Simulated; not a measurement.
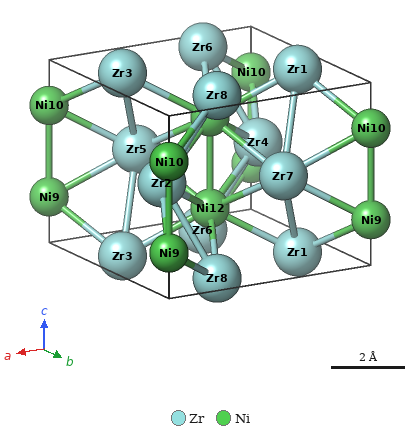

Figure 1. The structure (ball-and-stick view of the cell of the calculation, seen at an oblique angle; atoms are numbered from 1 in the order of the input). An atom can appear more than once, as a periodic image. Near neighbours in the periodic cell (some may lie outside the picture): Zr has 4 Ni at 2.75 Å and 3 Zr at 3.01 to 3.06 Å; Ni has 2 Ni at 2.62 Å and 8 Zr at 2.75 Å.

## Run report: Zr₂Ni, single-point calculation

System: Zr₂Ni (I4/mcm, 12 atoms in the cell).
Method: DFT r2SCAN, scalar-relativistic, plane waves, PAW, no spin polarisation.

The structure derives from an entry of the Crystallography Open Database. It belongs to a series of runs on one base structure; here: the same crystal in its conventional cell. Figures and captions count atoms from 1; the log counts them from 0 in places.

## Input
```yaml
crystal:
  lattice:
    - [6.4718689691, 0.0, 0.0]
    - [0.0, 6.4718689691, 0.0]
    - [0.0, 0.0, 5.2421381613]
  atoms:
    - { symbol: Zr, position: [0.1641897203, 0.6641897203, 0.0] }
    - { symbol: Zr, position: [0.8358102797, 0.6641897203, 0.5] }
    - { symbol: Zr, position: [0.8358102797, 0.3358102797, 0.0] }
    - { symbol: Zr, position: [0.1641897203, 0.3358102797, 0.5] }
    - { symbol: Zr, position: [0.6641897203, 0.1641897203, 0.5] }
    - { symbol: Zr, position: [0.3358102797, 0.1641897203, 0.0] }
    - { symbol: Zr, position: [0.3358102797, 0.8358102797, 0.5] }
    - { symbol: Zr, position: [0.6641897203, 0.8358102797, 0.0] }
    - { symbol: Ni, position: [0.0, 0.0, 0.25] }
    - { symbol: Ni, position: [0.0, 0.0, 0.75] }
    - { symbol: Ni, position: [0.5, 0.5, 0.75] }
    - { symbol: Ni, position: [0.5, 0.5, 0.25] }
basis:
  ecutwfc: 500
kpoints:
  mp_grid: { grid: [6, 6, 8] }
hamiltonian:
  xc: r2scan
scf:
  occupations: { method: gaussian, width: 0.1 }
output:
  forces: true
  stress: true
  eigenvalues: true
```

Command:
```bash
dft run input.yaml --threads 1 --pin off --max-ram 2560MiB --backend cpu --events-out ev --progress --plain --runs-dir out
```

## Output
```
Engine: dft, aarch64-unknown-linux-gnu
Pseudopotentials: kind: paw
Pseudopotential: Zr, paw, valence charge 12, recommended cutoff 500 eV (meta_gga), Zr.paw
Pseudopotential: Ni, paw, valence charge 18, recommended cutoff 500 eV (meta_gga), Ni.paw
Functional definition: r2SCAN
  parameter k0 = 0.174
  parameter k1 = 0.065
  parameter a1 = 4.9479
  exchange = r2scan_x(k0 = k0, k1 = k1, a1 = a1)
  correlation = r2scan_c
Crystal: 12 atoms, lattice volume = 219.567 Å³
Basis set: ecut = 500 eV, 5599 PW (Γ), exchange–correlation on 192×192×160 points (64 copies of the dense FFT grid, shifted against one another)
Bands: 101, of which v1, the nominal top of the filled ones, is band 84 counted from 1 (83 counted from 0)
Symmetry: 32 space group operations
Space group: I4/mcm (ITA 140), of the structure as read, at distance tolerance 6.0e-5 Å
k-points: 50 of 288
Non-local potential: Zr, projectors of the file, l = 0: 3, l = 1: 2, l = 2: 2, l = 3: 2
Non-local potential: Ni, projectors of the file, l = 0: 3, l = 1: 2, l = 2: 3, l = 3: 1
PAW form: soft (Blöchl's): semilocal exchange-correlation on the pseudo side does not see the compensation charge
PAW frozen core: Zr, regenerated for the run's functional (the file was generated under x = pbe(κ = 0.804, μ = 0.2195149727645171), c = pbe(β = 0.06672455060314922))
PAW frozen core: Ni, regenerated for the run's functional (the file was generated under x = pbe(κ = 0.804, μ = 0.2195149727645171), c = pbe(β = 0.06672455060314922))
PAW one-centre angular grid: Zr, 590 points (default); XC on 160 Gauss nodes
PAW one-centre angular grid: Ni, 590 points (default); XC on 160 Gauss nodes
Initial density: superposition of atomic densities (neutral atoms: chi_scale 0, normalization atom), corrected by the library's trained network
Initial wavefunctions: pseudopotential atomic-orbital guess
Functional: x = r2scan, c = r2scan; τ floored in thin density (d = 2e-4 eV/Å³)
SCF iter   1: F=—  HF=-56944.884292 eV  |F-HF|=—  |Δ(HF+E_count)|=         —  Δρ=3.79e-2  dr2=2.82e0  dr2_τ=2.35e-1  ethr=1.77e-3  ⟨swp⟩=4.9  Hψ=16574  notcnv=0  defer=1
preconditioner: auto → Kerker (q_TF=auto, 2.609 Å⁻¹)  [metal: Δε(μ)=0.006 eV  Ē_g=3.948 eV  σ=0.100 eV  W_gap=0.03  n_scr=72 (ndim 8)  ℏωp=21.3 eV  f_vac=0.000  D(μ)=10.99/eV (n_scr^D=96)]
SCF iter   2: F=—  HF=-56945.895516 eV  |F-HF|=—  |Δ(HF+E_count)|=    1.01e0  Δρ=8.24e-2  dr2=1.13e1  dr2_τ=8.98e-2  ethr=1.68e-3  ⟨swp⟩=3.0  Hψ=8411  notcnv=0  defer=366  recentre
SCF iter   3: F=—  HF=-56945.157908 eV  |F-HF|=—  |Δ(HF+E_count)|=   7.38e-1  Δρ=1.52e-2  dr2=4.89e-1  dr2_τ=2.65e-3  ethr=1.68e-3  ⟨swp⟩=2.7  Hψ=7053  notcnv=0  defer=362
SCF iter   4: F=—  HF=-56945.133473 eV  |F-HF|=—  |Δ(HF+E_count)|=   2.44e-2  Δρ=7.84e-3  dr2=8.53e-2  dr2_τ=1.38e-3  ethr=2.91e-4  ⟨swp⟩=2.0  Hψ=6293  notcnv=0  defer=367
SCF iter   5: F=—  HF=-56945.129575 eV  |F-HF|=—  |Δ(HF+E_count)|=   3.90e-3  Δρ=2.34e-3  dr2=8.79e-3  dr2_τ=1.09e-4  ethr=5.08e-5  ⟨swp⟩=2.0  Hψ=6405  notcnv=0  defer=367
SCF iter   6: F=—  HF=-56945.130208 eV  |F-HF|=—  |Δ(HF+E_count)|=   6.33e-4  Δρ=1.36e-3  dr2=3.34e-3  dr2_τ=4.16e-5  ethr=5.23e-6  ⟨swp⟩=2.0  Hψ=8572  notcnv=0  defer=367
SCF iter   7: F=—  HF=-56945.130237 eV  |F-HF|=—  |Δ(HF+E_count)|=   2.88e-5  Δρ=9.10e-4  dr2=1.50e-3  dr2_τ=8.95e-6  ethr=1.99e-6  ⟨swp⟩=1.1  Hψ=4699  notcnv=0  defer=367
SCF iter   8: F=—  HF=-56945.130160 eV  |F-HF|=—  |Δ(HF+E_count)|=   7.67e-5  Δρ=3.59e-5  dr2=2.35e-6  dr2_τ=1.53e-7  ethr=8.91e-7  ⟨swp⟩=1.7  Hψ=5100  notcnv=0  defer=367
SCF iter   9: F=—  HF=-56945.130352 eV  |F-HF|=—  |Δ(HF+E_count)|=   1.92e-4  Δρ=1.70e-5  dr2=4.58e-7  dr2_τ=7.46e-9  ethr=1.40e-9  ⟨swp⟩=2.0  Hψ=8867  notcnv=0  defer=367
SCF iter  10: F=—  HF=-56945.130352 eV  |F-HF|=—  |Δ(HF+E_count)|=   8.65e-8  Δρ=1.17e-5  dr2=2.50e-7  dr2_τ=1.33e-9  ethr=5.95e-11  ⟨swp⟩=9.0  Hψ=21085  notcnv=0
SCF iter  11: F=-56945.130352 eV  HF=-56945.130352 eV  |F-HF|=7.55e-9  |Δ(HF+E_count)|=   7.79e-9  Δρ=2.60e-6  dr2=1.29e-8  dr2_τ=1.53e-10  ethr=5.95e-11  ⟨swp⟩=2.1  Hψ=14305  notcnv=0
SCF 1 converged in 11 iterations: F = -56945.130352 eV  dr2 = 1.29e-8
  greatest PAW one-centre occupation: 1.001 electrons in one spin orbital (limit 2), on the Ni atom at site 11 (counted from 0), in its partial waves of l = 1
```

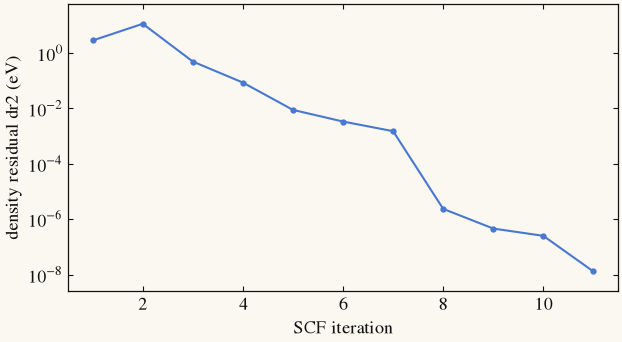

Figure 2. Convergence of the self-consistent field: density residual dr2 against the SCF iteration. The residual comes down, with one marked jump up, by a factor of about 4, at step 2.

```
SCF converged after 11 iterations
Free energy (F): -56945.130352 eV
Harris-Foulkes:  -56945.130352 eV  (|F-HF|=7.55e-9)
Internal energy: -56945.075306 eV  (E = F + TS)
E sigma→0 (E₀):  -56945.102829 eV
Entropy (-TS):   -0.055046 eV (-4.587 meV/atom)
Fermi energy:    15.363037 eV
--- Per-component energies (eV) ---
  E_band       = -2138.641286
  E_kinetic    = 3797.364856
  E_local      = -23257.909586  (includes V_loc(G=0)·N_el)
  E_nonlocal   = 3188.924189
  E_hartree    = 9521.948636
  E_xc         = -1562.493491
  E_vxc        = -2161.503806  (∫ρ·V_xc dr)
  E_paw        = -30341.218670  (= ΣΔE_a)
  E_vpaw       = -2885.400674  (= ΣTr[D̂ρ^β])
  E_aug_tail   = 0.000973  (compensation charges beyond the density's cutoff)
  E_vtau       = 136.003439  (kinetic-family band-sum trace: ∫τ·v_τ [+ j·A + Jᵃ·Aᵃ] dr)
  E_ewald      = -18289.174005
  E_core_change = -2.518208  (= ΣΔE_core)
  E_smearing   = -0.055046  (= −TS)
  E_closure    = 0.000000  (closes the sum)
  Σ components = -56945.130352   (vs F -56945.130352, Δ=0.00e0)
--- Forces (eV/Å), atoms counted from 1 ---
  atom   1  Zr     0.00031557     0.00031557     0.00000000
  atom   2  Zr    -0.00031557     0.00031557     0.00000000
  atom   3  Zr    -0.00031557    -0.00031557     0.00000000
  atom   4  Zr     0.00031557    -0.00031557    -0.00000000
  atom   5  Zr     0.00031557     0.00031557     0.00000000
  atom   6  Zr    -0.00031557     0.00031557     0.00000000
  atom   7  Zr    -0.00031557    -0.00031557     0.00000000
  atom   8  Zr     0.00031557    -0.00031557    -0.00000000
  atom   9  Ni    -0.00000000    -0.00000000    -0.00000000
  atom  10  Ni     0.00000000     0.00000000     0.00000000
  atom  11  Ni    -0.00000000    -0.00000000     0.00000000
  atom  12  Ni     0.00000000     0.00000000     0.00000000
  max |Σ_I F_I| component: 3.25e-18 eV/Å
--- Stress (GPa, compression-positive) ---
       -0.041450       0.000000       0.000000
        0.000000      -0.041450       0.000000
        0.000000       0.000000      -0.013002
  P = ⅓ Tr σ = -0.0320 GPa (-0.320 kbar)
--- Band table (eV; the first three rows and the last of 50) ---
  k-point 0: bands = ["-91.6507", "-91.6507", "-91.6449", "-91.6449", "-50.6302", "-50.6301", "-50.5614", "-50.5613", "-50.5450", "-50.5450", "-50.5448", "-50.5448", "-50.5383", "-50.5383", "-50.5382", "-50.5382", "-34.8403", "-34.7372", "-34.7367", "-34.7367", "-34.7074", "-34.6975", "-34.6508", "-34.6508", "-12.6438", "-12.4825", "-12.4736", "-12.3640", "-12.3640", "-12.3636", "-12.3490", "-12.2428", "-12.2428", "-12.2004", "-12.1304", "-12.1304", "-12.0720", "-12.0685", "-12.0242", "-11.9574", "-11.9050", "-11.9037", "-11.9037", "-11.7973", "-11.7973", "-11.7455", "-11.7455", "-11.6876", "8.4315", "10.9879", "11.4441", "11.7903", "11.9909", "11.9909", "12.0398", "12.0504", "12.0504", "12.2064", "12.7590", "12.7782", "12.7782", "12.7890", "12.9337", "12.9459", "13.0005", "13.0558", "13.0650", "13.1004", "13.1188", "13.6925", "13.6925", "13.7185", "13.7185", "13.9613", "14.4016", "14.4016", "14.4566", "14.6192", "14.6192", "14.7358", "14.9906", "15.1739", "15.1739", "15.3238", "15.4703", "15.5152", "15.7355", "15.7355", "15.8957", "16.3913", "16.6927", "16.7942", "16.8676", "16.8676", "17.2948", "17.3118", "17.4480", "17.8486", "17.8486", "17.8804", "18.3783"]
  k-point 1: bands = ["-91.6505", "-91.6505", "-91.6451", "-91.6451", "-50.6276", "-50.6275", "-50.5640", "-50.5640", "-50.5447", "-50.5447", "-50.5446", "-50.5446", "-50.5385", "-50.5385", "-50.5385", "-50.5385", "-34.8349", "-34.7361", "-34.7334", "-34.7334", "-34.7086", "-34.7030", "-34.6541", "-34.6541", "-12.6108", "-12.5271", "-12.5059", "-12.3846", "-12.3846", "-12.3540", "-12.3386", "-12.2003", "-12.2003", "-12.1551", "-12.1551", "-12.1465", "-12.0820", "-12.0794", "-11.9967", "-11.9554", "-11.9116", "-11.9116", "-11.9070", "-11.7842", "-11.7842", "-11.7472", "-11.7472", "-11.7253", "8.5503", "11.0657", "11.4911", "11.8741", "12.0192", "12.0192", "12.0399", "12.0446", "12.0823", "12.0823", "12.6165", "12.6947", "12.8105", "12.8105", "12.9037", "12.9105", "13.0501", "13.0542", "13.0819", "13.0833", "13.2217", "13.6424", "13.6424", "13.6558", "13.6558", "13.9784", "14.3790", "14.4304", "14.4304", "14.6275", "14.6942", "14.6942", "14.8532", "14.8682", "14.8682", "14.8768", "15.3186", "15.7249", "15.9637", "15.9637", "16.4189", "16.4302", "16.8240", "16.9523", "16.9523", "17.0128", "17.1645", "17.2954", "17.4045", "17.7633", "18.0382", "18.0382", "18.1279"]
  k-point 2: bands = ["-91.6499", "-91.6499", "-91.6457", "-91.6457", "-50.6202", "-50.6201", "-50.5715", "-50.5715", "-50.5440", "-50.5440", "-50.5439", "-50.5439", "-50.5393", "-50.5393", "-50.5392", "-50.5392", "-34.8197", "-34.7328", "-34.7242", "-34.7242", "-34.7187", "-34.7118", "-34.6634", "-34.6634", "-12.6003", "-12.5728", "-12.5171", "-12.4033", "-12.4033", "-12.3269", "-12.3089", "-12.2169", "-12.2169", "-12.1202", "-12.1202", "-12.1105", "-12.1097", "-12.0477", "-11.9496", "-11.9441", "-11.9248", "-11.9248", "-11.9126", "-11.8308", "-11.7649", "-11.7649", "-11.7514", "-11.7514", "8.8961", "11.2863", "11.5591", "11.6174", "12.0478", "12.1044", "12.1044", "12.1119", "12.1692", "12.1692", "12.3767", "12.5851", "12.7478", "12.8530", "12.9064", "12.9064", "12.9843", "13.0730", "13.1259", "13.1902", "13.3205", "13.4902", "13.4902", "13.5110", "13.5110", "14.0154", "14.1162", "14.2604", "14.2604", "14.2770", "14.2932", "14.6125", "14.6768", "14.6768", "14.8961", "14.8961", "15.6099", "16.1742", "16.2105", "16.2105", "16.5002", "16.8235", "16.9242", "16.9414", "16.9414", "17.0416", "17.2893", "17.3020", "17.3769", "17.5933", "17.8197", "17.8197", "18.5314"]
  k-point 49: bands = ["-91.6478", "-91.6478", "-91.6478", "-91.6478", "-50.5958", "-50.5958", "-50.5958", "-50.5958", "-50.5416", "-50.5416", "-50.5416", "-50.5416", "-50.5415", "-50.5415", "-50.5415", "-50.5415", "-34.7454", "-34.7454", "-34.7454", "-34.7454", "-34.6944", "-34.6944", "-34.6944", "-34.6944", "-12.4996", "-12.4996", "-12.4996", "-12.4996", "-12.3474", "-12.3474", "-12.3474", "-12.3474", "-12.0628", "-12.0628", "-12.0628", "-12.0628", "-11.9943", "-11.9943", "-11.9943", "-11.9943", "-11.9850", "-11.9850", "-11.9850", "-11.9850", "-11.7627", "-11.7627", "-11.7627", "-11.7627", "10.9295", "10.9295", "10.9295", "10.9295", "12.0997", "12.0997", "12.0997", "12.0997", "12.6662", "12.6662", "12.6662", "12.6662", "12.7735", "12.7735", "12.7735", "12.7735", "13.0545", "13.0545", "13.0545", "13.0545", "13.2414", "13.2414", "13.2414", "13.2414", "13.2429", "13.2429", "13.2429", "13.2429", "15.1207", "15.1207", "15.1207", "15.1207", "15.3386", "15.3386", "15.3386", "15.3386", "15.3391", "15.3391", "15.3391", "15.3391", "15.9897", "15.9897", "15.9897", "15.9897", "16.6784", "16.6784", "16.6784", "16.6784", "18.7565", "18.7565", "18.7565", "18.7565", "19.3195"]
```

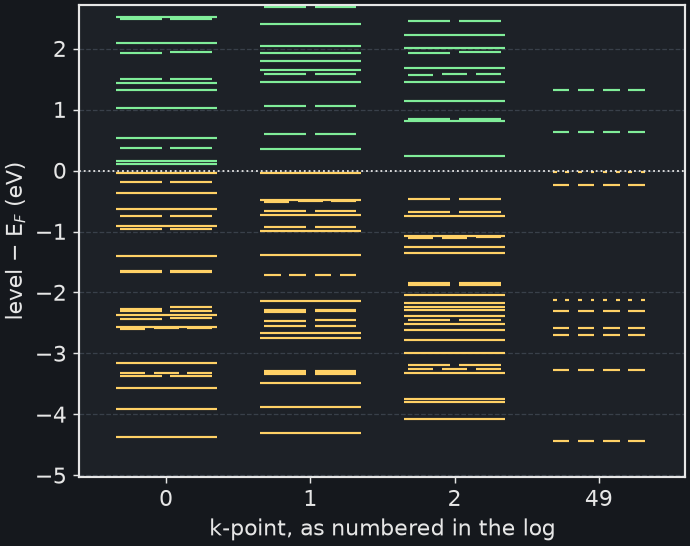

Figure 3. Kohn–Sham levels near the Fermi level (dotted) at the few k-points that the log prints; levels within 0.02 eV of each other stand side by side. The system is metallic on the full mesh.

## Summary

| quantity | value |
| --- | --- |
| outcome | converged |
| space group (tolerance 0.01 Å) | I4/mcm (140) |
| electrons treated | 168 |
| free energy | −56945.1304 eV |
| Fermi energy | 15.363 eV |
| gap on the k-point mesh | none (metallic) |
| pressure | −0.03 GPa |
| largest force (length of the vector) | under 0.001 eV/Å |
| hardware | 1 thread of Arm Neoverse V1, 24 GiB of memory available, shared host |
| wall time | 2.5 min |
| peak memory | 1.4 GiB |

## Notes

The run has no spin polarisation, so a magnetic state may lie lower.
